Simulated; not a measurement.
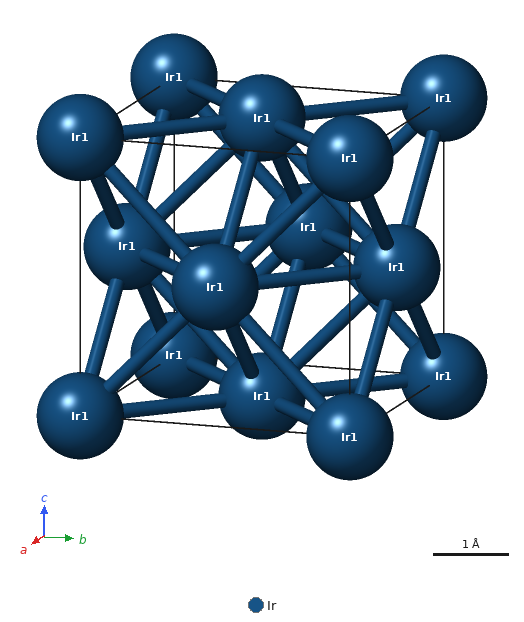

Figure 1. The structure (ball-and-stick view of the cell 4 times as large as that of the calculation, set on its symmetry axes, seen slightly off an axis; atoms are numbered from 1 in the order of the input). Near neighbours in the crystal (not all of them lie inside the picture): Ir has 12 Ir at 2.71 Å.

## Ir: single-point calculation

Ir (Fm-3m, 1 atom in the cell), computed with DFT PBE, scalar-relativistic, plane waves, PAW, PAW set soft_1, no spin polarisation.

The structure derives from an entry of the Crystallography Open Database. Figures and captions count atoms from 1; the log counts them from 0 in places.

The input:
```yaml
crystal:
  lattice:
    - [0.0, 1.9197, 1.9197]
    - [1.9197, 0.0, 1.9197]
    - [1.9197, 1.9197, 0.0]
  atoms:
    - { symbol: Ir, position: [0.0, 0.0, 0.0] }
basis:
  ecutwfc: 420
kpoints:
  mp_grid: { grid: [8, 8, 8] }
hamiltonian:
  xc: pbe
  pseudopotentials: { kind: paw, paw: { folder: soft_1 } }
scf:
  occupations: { method: gaussian, width: 0.1 }
output:
  forces: true
  stress: true
  eigenvalues: true
```

Launch command:
```bash
dft run input.yaml --threads 2 --pin off --max-ram 4096MiB --backend cpu --events-out ev --progress --plain --runs-dir out
```

Log:
```
Engine: dft, aarch64-unknown-linux-gnu
Pseudopotentials: kind: paw
Pseudopotential: Ir, paw, valence charge 17, recommended cutoff 420 eV (normal), [file]
Functional definition: PBE
  parameter kappa = 0.804
  parameter beta = 0.06672455060314922
  exchange = pbe_x(kappa = kappa, mu = beta*pi^2/3)
  correlation = pbe_c(beta = beta)
Crystal: 1 atoms, lattice volume = 14.149 Å³
Basis set: ecut = 420 eV, 283 PW (Γ), exchange–correlation on 40×40×40 points (8 copies of the dense FFT grid, shifted against one another)
Bands: 13, of which v1, the nominal top of the filled ones, is band 9 counted from 1 (8 counted from 0)
Symmetry: 48 space group operations
Space group: Fm-3m (ITA 225), of the structure as read, at distance tolerance 2.4e-5 Å
k-points: 29 of 512
Non-local potential: Ir, projectors of the file, l = 0: 3, l = 1: 2, l = 2: 2, l = 3: 1
PAW form: soft (Blöchl's): semilocal exchange-correlation on the pseudo side does not see the compensation charge
PAW one-centre angular grid: Ir, 590 points (default); XC on 64 Gauss nodes
Initial density: superposition of atomic densities (chi_scale 0.1, normalization cell)
Initial wavefunctions: pseudopotential atomic-orbital guess
Functional: x = pbe(κ = 0.804, μ = 0.2195149727645171), c = pbe(β = 0.06672455060314922)
SCF iter   1: F=—  HF=-11936.829925 eV  |F-HF|=—  |Δ(HF+E_count)|=         —  Δρ=5.20e-2  dr2=2.45e-1  ethr=3.10e-3  ⟨swp⟩=5.0  Hψ=1950  notcnv=0
preconditioner: auto → none  [metal: Δε(μ)=0.038 eV  Ē_g=14.151 eV  σ=0.100 eV  W_gap=0.21  n_scr=0 (ndim 8)  ℏωp=29.6 eV  f_vac=0.000  D(μ)=1.79/eV (n_scr^D=26)]
SCF iter   2: F=—  HF=-11936.753897 eV  |F-HF|=—  |Δ(HF+E_count)|=   7.60e-2  Δρ=1.85e-2  dr2=9.59e-3  ethr=1.44e-3  ⟨swp⟩=2.5  Hψ=807  notcnv=0  defer=12
SCF iter   3: F=—  HF=-11936.752377 eV  |F-HF|=—  |Δ(HF+E_count)|=   1.52e-3  Δρ=8.35e-3  dr2=2.06e-3  ethr=5.64e-5  ⟨swp⟩=1.0  Hψ=365  notcnv=0  defer=12
SCF iter   4: F=—  HF=-11936.752101 eV  |F-HF|=—  |Δ(HF+E_count)|=   2.76e-4  Δρ=2.16e-4  dr2=2.35e-6  ethr=1.21e-5  ⟨swp⟩=1.0  Hψ=365  notcnv=0  defer=12
SCF iter   5: F=—  HF=-11936.752100 eV  |F-HF|=—  |Δ(HF+E_count)|=   6.24e-7  Δρ=3.77e-5  dr2=1.09e-7  ethr=5.88e-10  ⟨swp⟩=7.6  Hψ=1987  notcnv=0
SCF iter   6: F=-11936.752100 eV  HF=-11936.752100 eV  |F-HF|=2.00e-10  |Δ(HF+E_count)|=   3.01e-8  Δρ=2.47e-6  dr2=1.75e-10  ethr=5.88e-10  ⟨swp⟩=4.2  Hψ=1207  notcnv=0
SCF 1 converged in 6 iterations: F = -11936.752100 eV  dr2 = 1.75e-10
  greatest PAW one-centre occupation: 1.000 electrons in one spin orbital (limit 2), on the Ir atom at site 0 (counted from 0), in its partial waves of l = 0
SCF converged after 6 iterations
Free energy (F): -11936.752100 eV
Harris-Foulkes:  -11936.752100 eV  (|F-HF|=2.00e-10)
Internal energy: -11936.743478 eV  (E = F + TS)
E sigma→0 (E₀):  -11936.747789 eV
Entropy (-TS):   -0.008622 eV (-8.622 meV/atom)
Fermi energy:    25.855147 eV
--- Per-component energies (eV) ---
  E_band       = -82.801286
  E_kinetic    = 540.607449
  E_local      = -1097.852921  (includes V_loc(G=0)·N_el)
  E_nonlocal   = 189.936249
  E_hartree    = 411.099242
  E_xc         = -230.583698
  E_vxc        = -257.159605  (∫ρ·V_xc dr)
  E_paw        = -9265.200928  (= ΣΔE_a)
  E_vpaw       = -280.531258  (= ΣTr[D̂ρ^β])
  E_aug_tail   = 0.000342  (compensation charges beyond the density's cutoff)
  E_ewald      = -2484.749213
  E_smearing   = -0.008622  (= −TS)
  E_closure    = 0.000000  (closes the sum)
  Σ components = -11936.752100   (vs F -11936.752100, Δ=0.00e0)
--- Forces (eV/Å), atoms counted from 1 ---
  atom   1  Ir    -0.00000000    -0.00000000    -0.00000000
  max |Σ_I F_I| component: 7.81e-32 eV/Å
--- Stress (GPa, compression-positive) ---
       10.349147      -0.000000       0.000000
        0.000000      10.349147      -0.000000
        0.000000       0.000000      10.349147
  P = ⅓ Tr σ = 10.3491 GPa (103.491 kbar)
--- Band table (eV; the first three rows and the last of 29) ---
  k-point 0: bands = ["-67.1242", "-23.5469", "-23.5469", "-23.5469", "14.6688", "21.9094", "21.9094", "21.9094", "24.6147", "24.6147", "39.3921", "44.9200", "44.9200"]
  k-point 1: bands = ["-67.1146", "-23.6667", "-23.5633", "-23.5633", "15.3443", "21.5858", "22.1732", "22.1732", "24.4691", "24.4691", "40.5008", "42.5857", "46.0519"]
  k-point 2: bands = ["-67.0913", "-23.9500", "-23.6029", "-23.6029", "16.8822", "21.3945", "22.3535", "22.3535", "24.7897", "24.7897", "39.2607", "42.0532", "48.9439"]
  k-point 28: bands = ["-67.0365", "-24.0694", "-24.0694", "-23.8478", "19.5381", "20.9152", "20.9152", "23.9955", "27.2988", "33.9450", "34.8239", "34.8239", "39.0972"]
```

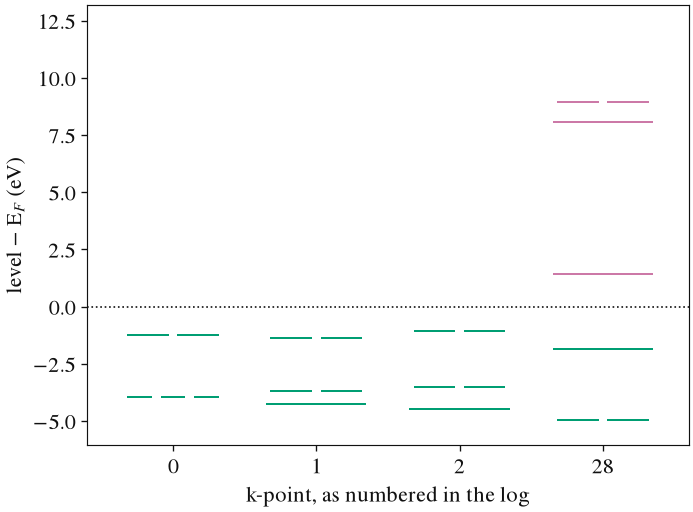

Figure 2. Kohn–Sham levels near the Fermi level (dotted) at the few k-points that the log prints; levels within 0.02 eV of each other stand side by side. The system is metallic on the full mesh.

Key numbers:

| quantity | value |
| --- | --- |
| outcome | converged |
| space group (tolerance 0.01 Å) | Fm-3m (225) |
| electrons treated | 17 |
| free energy | −11936.7521 eV |
| Fermi energy | 25.855 eV |
| gap on the k-point mesh | none (metallic) |
| pressure | 10.35 GPa |
| largest force (length of the vector) | under 0.001 eV/Å |
| hardware | 2 threads of Arm Neoverse N1, 98 GiB of memory available, shared host |
| wall time | 0.67 s (CPU time 0.92 s) |
| peak memory | 0.24 GiB |

Notes:

Spin–orbit coupling is left out, which matters for Ir. The cell is under a pressure of 10.3 GPa at this level, so it is not at its equilibrium volume.
